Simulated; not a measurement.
## V_O in ThGeO4 (I4_1/amd): charge-transition levels and formation energies

Aim: at which Fermi levels does V_O in ThGeO4 (I4_1/amd) change its charge? The model is a cell of 48 host atoms with 1 O taken out.

Main program and level: unnamed code; place-levels on PBEsol runs: charge-transition levels and formation energies with image-charge correction and potential alignment at the atomic sites.

**1. Set-up**

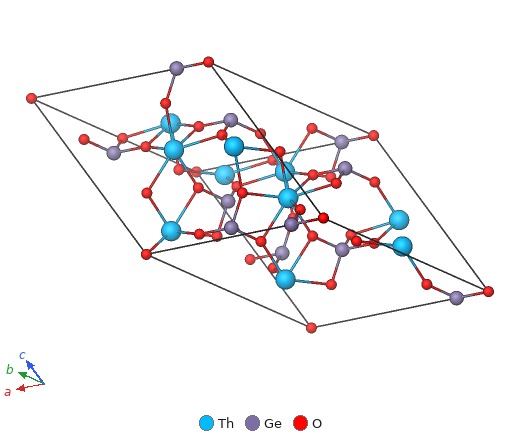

The starting structure, seen from a free direction (thorium blue, germanium purple, oxygen red). Bonds to atoms that aren't drawn are left out. Some periodic images of atoms are drawn too.

The cell holds 47 atoms: 8 Th, 8 Ge and 31 O. Cell: a = 9.748 Å, b = 9.748 Å, c = 10.235 Å, α = 58.3°, β = 58.3°, γ = 63.3°. It derives from ThGeO4 (space group I4_1/amd). Nearest the centre at fractional (0.319, 0.502, 0.498): Ge15 at 1.76 Å, Th5 at 2.34 Å, Th2 at 2.48 Å, O19 at 2.64 Å, O40 at 2.74 Å, O33 at 2.99 Å, O46 at 2.99 Å, O21 at 3.11 Å.

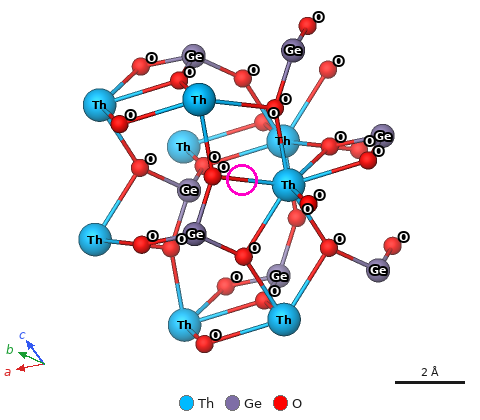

The atoms within 5 Å of the centre. A ring marks the centre wherever it is empty.

The host's dielectric constants go in as inputs: (3.93, 3.93, 4.27) for the electrons alone, (14.55, 14.55, 13.71) with the ions, from a response run on this crystal (DFPT, PBEsol) at that run's own cell.

The cell's shortest repeat is 9.7 Å.

**2. Charge states**

A transition level is the Fermi level at which two charge states cost the same, so each charge needs its own total energy, at its own relaxed structure.

Each atom starts 0.05 Å or so off its site in a random direction: a symmetric start keeps its symmetry, and would miss off-centre moves and Jahn–Teller distortions. Forces are taken at the zone centre alone. The cell holds 1 electron more than the neutral one, with a uniform background that keeps it neutral on the whole. The electron count is odd, so at least one spin is unpaired; this run locks the moment at 1 μB.

The sampling was tested on the host first: at the k-points planned (1x1x1 Gamma-centred) its energy lies 0.003 eV an atom from the dense-mesh value, under the bound of 0.02 eV set for this test; that bounds the host's error, not the defect's.

One of the inputs; charge, spin and start change from state to state.

Input file qm1_M1.relax/input.yaml:

```yaml
crystal:
  lattice:
    - [0.0, 7.23753662, 6.53044721]
    - [7.23753662, 0.0, 6.53044721]
    - [7.23753662, 7.23753662, 0.0]
  atoms:
    - { symbol: Th, position: [0.0, 0.0, 0.5] }
    - { symbol: Th, position: [0.25, 0.25, 0.75] }
    - { symbol: Th, position: [0.5, 0.5, 0.0] }
[... 2 atom lines left out ...]
    - { symbol: Th, position: [0.375, 0.875, 0.625] }
[... 3 atom lines left out ...]
    - { symbol: Ge, position: [0.375, 0.875, 0.125] }
    - { symbol: Ge, position: [0.625, 0.125, 0.375] }
    - { symbol: Ge, position: [0.875, 0.375, 0.625] }
    - { symbol: Ge, position: [0.0, 0.0, 0.0] }
[... 2 atom lines left out ...]
    - { symbol: Ge, position: [0.75, 0.75, 0.75] }
[... 3 atom lines left out ...]
    - { symbol: O, position: [0.75179468, 0.56917169, 0.93082831] }
[... 1 atom line left out ...]
    - { symbol: O, position: [0.37679468, 0.69417169, 0.12320532] }
    - { symbol: O, position: [0.62679468, 0.94417169, 0.37320532] }
[... 2 atom lines left out ...]
    - { symbol: O, position: [0.44417169, 0.12679468, 0.55582831] }
    - { symbol: O, position: [0.69417169, 0.37679468, 0.80582831] }
[... 5 atom lines left out ...]
    - { symbol: O, position: [0.24820532, 0.43082831, 0.25179468] }
    - { symbol: O, position: [0.49820532, 0.68082831, 0.50179468] }
[... 2 atom lines left out ...]
    - { symbol: O, position: [0.12320532, 0.80582831, 0.69417169] }
[... 1 atom line left out ...]
    - { symbol: O, position: [0.62320532, 0.30582831, 0.19417169] }
[... 1 atom line left out ...]
    - { symbol: O, position: [0.05582831, 0.37320532, 0.62679468] }
[... 1 atom line left out ...]
    - { symbol: O, position: [0.55582831, 0.87320532, 0.12679468] }
[... 3 atom lines left out ...]
    - { symbol: O, position: [0.68082831, 0.49820532, 0.31917169] }
    - { symbol: O, position: [0.93082831, 0.74820532, 0.56917169] }
  supercell: [1, 1, 1]
  defects: [{ vacancy: 29 }]
total_charge: -1
basis:
  ecutwfc: 420
  xc_grid: 2
hamiltonian:
  xc: pbesol
kpoints:
  mp_grid: { grid: [1, 1, 1] }
magnetization:
  spin_polarized: true
  initial_magnetization: 1
  spin_locking: { lock_magnetization: hard }
scf:
  occupations: { method: fixed }
  max_iter: 60
output:
  forces: true
  charged_corrections:
    epsilon: [3.93, 3.93, 4.27]
    static_epsilon: [14.55, 14.55, 13.71]
relax:
  f_tol: 0.02
  max_steps: 80
  random_displacement: { amplitude: 0.05, seed: 6469 }
checkpoint:
  write: "../qm1_M1.relax.run"
  compress: false
  write_wavefunctions: true
  write_every: 100000
```

The run is started by

```console
dft run input.yaml --threads 4 --pin off --max-ram 7536MiB --backend cpu --events-out ev --progress --plain --runs-dir out
```

The relaxed structure is kept and the sampling changed to a 2×2×2 shifted mesh.

The run of this state that the levels use, under PBEsol:

Input file qm1_M1.point/input.yaml:

```yaml
crystal:
  checkpoint: "../qm1_M1.relax.run"
  host: checkpoint
total_charge: -1
basis:
  ecutwfc: 420
  xc_grid: 2
hamiltonian:
  xc: pbesol
kpoints:
  mp_grid: { grid: [2, 2, 2], shift: [0.5, 0.5, 0.5] }
magnetization:
  spin_polarized: true
  initial_magnetization: 1
  spin_locking: { lock_magnetization: hard }
scf:
  occupations: { method: fermi_dirac, width: 0.01 }
  max_iter: 60
output:
  forces: true
  eigenvalues: true
  charged_corrections:
    epsilon: [3.93, 3.93, 4.27]
    static_epsilon: [14.55, 14.55, 13.71]
    defect_position: [0.319172, 0.501795, 0.498205]
  eigenstates: { localisation: true }
  populations: true
  efg: {}
checkpoint:
  read: "../qm1_M1.relax.run"
  write: "../qm1_M1.point.run"
  compress: false
  write_wavefunctions: false
  write_every: 100000
```

Relaxations under PBEsol at the zone centre alone; times on 4 threads of Arm Neoverse V1, shared host:

```csv
charge,moment (μB),occupations,outcome,steps,largest displacement against the far atoms (Å),time
−1,1,fixed,converged,7,0.32,58 s
0,0,fixed,converged,7,0.32,27 s
+1,1,fixed,converged,6,0.14,49 s
+2,0,fixed,converged,18,1.22,72 s
```

Single points under PBEsol at a 2×2×2 shifted mesh; times on 4 threads of Arm Neoverse V1, shared host:

```
charge  moment (μB)  occupations    outcome     time
    −1            1  fermi-dirac  converged  2.1 min
     0            0  fermi-dirac  converged     52 s
    +1            1  fermi-dirac  converged  1.9 min
    +2            0  fermi-dirac  converged     53 s
```

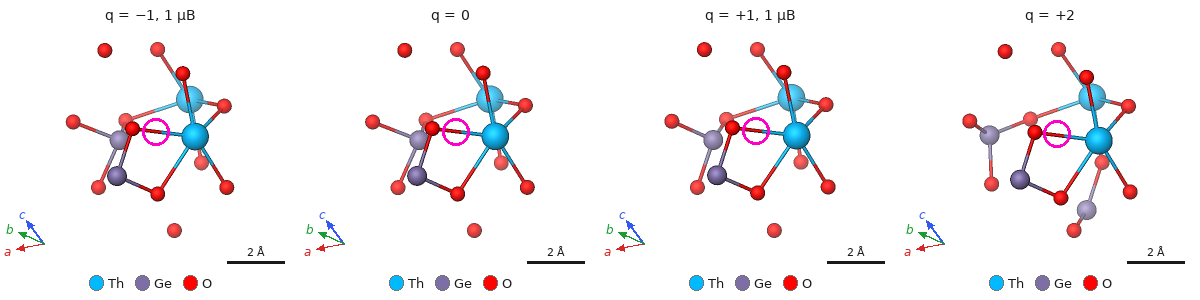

The structures near the centre after relaxation with PBEsol, by charge. A ring marks the centre wherever it is empty. Bonds to atoms that aren't drawn are left out.

Distances (Å) from the ideal centre to the nearest atoms after relaxation with PBEsol:

| charge | moment (μB) | 1. | 2. | 3. | 4. | 5. | 6. |
| --- | --- | --- | --- | --- | --- | --- | --- |
| −1 | 1 | Ge 1.46 | Th 2.42 | Th 2.54 | O 2.58 | O 2.59 | O 2.98 |
| 0 | 0 | Ge 1.47 | Th 2.42 | Th 2.57 | O 2.60 | O 2.63 | O 2.99 |
| +1 | 1 | Ge 1.74 | Th 2.46 | O 2.58 | Th 2.60 | O 2.63 | O 3.01 |
| +2 | 0 | Th 2.50 | O 2.55 | Th 2.63 | O 2.70 | Ge 2.86 | O 2.93 |

**3. Placing the levels, PBEsol**

A charged cell interacts with its images and the background, and its potential has another zero than the host's. place-levels removes the first by a point-charge model, screened by the static dielectric constant since the ions have relaxed around the charge, and the second by comparing potentials at atoms far from the defect.

The host is a run of the defect-free crystal in the same cutoffs, grids and k-points, so that basis and sampling errors cancel in part in the differences. Its band edges come from a run of the primitive cell that searches the zone for them. Chemical potentials are energies per atom of O (O2 molecule), run with the same functional and cutoff.

Input file levels.point.yaml:

```yaml
host:
  run: host.point.run
  levels_from: { run: edges.point.run }
states: [qm1_M1.point.run, q0.point.run, qp1_M1.point.run, qp2.point.run]
geometry_from:
  qm1_M1.point.run: qm1_M1.relax.run
  q0.point.run: q0.relax.run
  qp1_M1.point.run: qp1_M1.relax.run
  qp2.point.run: qp2.relax.run
  host.point.run: host.relax.run
chemical_potentials:
  O:
    energy: -558.282649
    dataset: "<sha256 of the dataset>"
epsilon: [3.93, 3.93, 4.27]
static_epsilon: [14.55, 14.55, 13.71]
vertical:
  - { from: qm1_M1.point.run, to: qm1_M1.point_neutral.run }
  - { from: qp1_M1.point.run, to: qp1_M1.point_neutral.run }
  - { from: qp2.point.run, to: qp2.point_neutral.run }
```

The run is started by

```console
dft place-levels levels.point.yaml -- --threads 4 --pin off --max-ram 7536MiB
```

Numbers of over 12 decimals in the logs are rounded to 6 here.

The program printed:

```text
[... repeated set-up lines and file paths are left out, and long positions are rounded to six places ...]
(+2/+1) 1.902 eV above the valence edge, 1.997 eV under the conduction edge; not on the lower envelope
(+1/0) 1.125 eV above the valence edge, 2.774 eV under the conduction edge; not on the lower envelope
(0/-1) 3.949 eV above the valence edge (+4.484 eV without the band-filling correction), in the conduction band
(+2/0) 1.513 eV above the valence edge, 2.386 eV under the conduction edge: charges between them are lowest nowhere
formation energy of charge +2: +0.874 eV with the Fermi level at the valence edge
formation energy of charge +1: +2.776 eV with the Fermi level at the valence edge
formation energy of charge 0: +3.901 eV with the Fermi level at the valence edge
formation energy of charge -1: +7.850 eV with the Fermi level at the valence edge
vertical -1 to 0: no energy, since no alignment is typed
  the change from vertical[0].from (qm1_M1.point.run) to vertical[0].to (qm1_M1.point_neutral.run): by its potential at epsilon [3.93, 3.93, 4.27] it stands at 0.971 0.392 0.637, with an rms radius of about 4.2 Å (2.4 2.5 2.4 Å across the planes of the cell's [...]
vertical +1 to 0: no energy, since no alignment is typed
  the change from vertical[1].from (qp1_M1.point.run) to vertical[1].to (qp1_M1.point_neutral.run): by its potential at epsilon [3.93, 3.93, 4.27] it stands at 0.423 0.508 0.492, with an rms radius of about 1.6 Å (1.0 0.9 0.9 Å across the planes of the cell's [...]
vertical +2 to 0: no energy, since no alignment is typed
  the change from vertical[2].from (qp2.point.run) to vertical[2].to (qp2.point_neutral.run): by its potential at epsilon [3.93, 3.93, 4.27] it stands at 0.111 0.433 0.591, with an rms radius of about 4.0 Å (3.1 1.7 1.8 Å across the planes of the cell's [...]
  edges by pbesol of host.levels_from (edges.point.run), its mesh sampled to repeats of 36.42 Å (the valence edge +0.136 eV and the conduction edge -0.266 eV from those of the host's own run), gap 3.899 eV; the host is sampled to repeats of 19.50 Å
  the defect's cells are sampled to repeats of 19.50 Å, like sampling
  charge +2: -155934.4173 eV with its correction of +0.168 eV, at epsilon [14.55, 14.55, 13.71], aligned at sites: -0.2471 eV, mean over 13 atomic sites at or beyond 4.87 Å from the defect at [0.3192, 0.5018, 0.4982], with +0.000000 for the charge's moments [...]
  charge +1: -155924.7980 eV with its correction of +0.076 eV, at epsilon [14.55, 14.55, 13.71], aligned at sites: -0.0893 eV, mean over 13 atomic sites at or beyond 4.87 Å from the defect at [0.3192, 0.5018, 0.4982], with +0.046180 for the charge's moments [...]
  charge 0: +0.000 eV for its dipole among its images, +0.014 omitted
  charge -1: -155903.7540 eV with its correction of +0.238 eV, at epsilon [14.55, 14.55, 13.71], aligned at sites: -0.0722 eV, mean over 13 atomic sites at or beyond 4.87 Å from the defect at [0.3192, 0.5018, 0.4982], with -0.041778 for the charge's moments [...]
  of states[3] (qp2.point.run): it parts from the run at its places by a charge that spreads by about 3.1 Å along one vector (1.4 Å or more is wide), by its potential at epsilon [3.93, 3.93, 4.27], taken for that of held ions (one typed too small widens it), [...]
  of states[2] (qp1_M1.point.run): the far atoms show a dipole or second moment of the defect's charge, for which the correction takes or leaves out 1.245 eV: further moments aren't read, and the relaxed atoms' own pattern can pass for one, so compare a [...]
  of states[0] (qm1_M1.point.run): it parts from the run at its places by a charge that spreads by about 2.5 Å along one vector (1.4 Å or more is wide), by its potential at epsilon [3.93, 3.93, 4.27], taken for that of held ions (one typed too small widens [...]
  of vertical[0].from (qm1_M1.point.run): its moments are held at its close (magnetization.spin_locking), by a field of 0.190 eV a Bohr magneton, and its energy and levels are of the state that this holds: a run that lets them go can end lower; [...]
  of vertical[1].from (qp1_M1.point.run): its displacements don't fall off away from the defect: farther atoms stand 0.029 Å off the host's places. [...]
  of vertical[1].to (qp1_M1.point_neutral.run): its displacements don't fall off away from the defect: farther atoms stand 0.029 Å off the host's places. [...]
  of vertical[2].from (qp2.point.run): it parts from the run at its places by a charge that spreads by about 3.1 Å along one vector (1.4 Å or more is wide), by its potential at epsilon [3.93, 3.93, 4.27], taken for that of held ions (one typed too small [...]
```

Elapsed: 0.45 s, on 4 threads of Arm Neoverse V1, shared host.

(Part 1 of 2 ends here.)

[Logs are printed without paths, hosts, clocks, repeated set-up lines and the standing remarks that a program may print on its own settings, such as how far it seeks lower states.]

[Hosts, paths, dates, database ids (printed as entryN), source tags and the programs' standing remarks are cut or masked in the printed files.]

[Where a table of states has a column of steps, it counts the stored structures, which are thinned; the runs took as many ionic steps or more.]

[A defect's name tells the site on which it was built; relaxed atoms can leave that site.]

[For some hosts the program warned that the k-mesh of the response run may be too coarse for force constants and the static dielectric constant; such warnings are not shown here.]
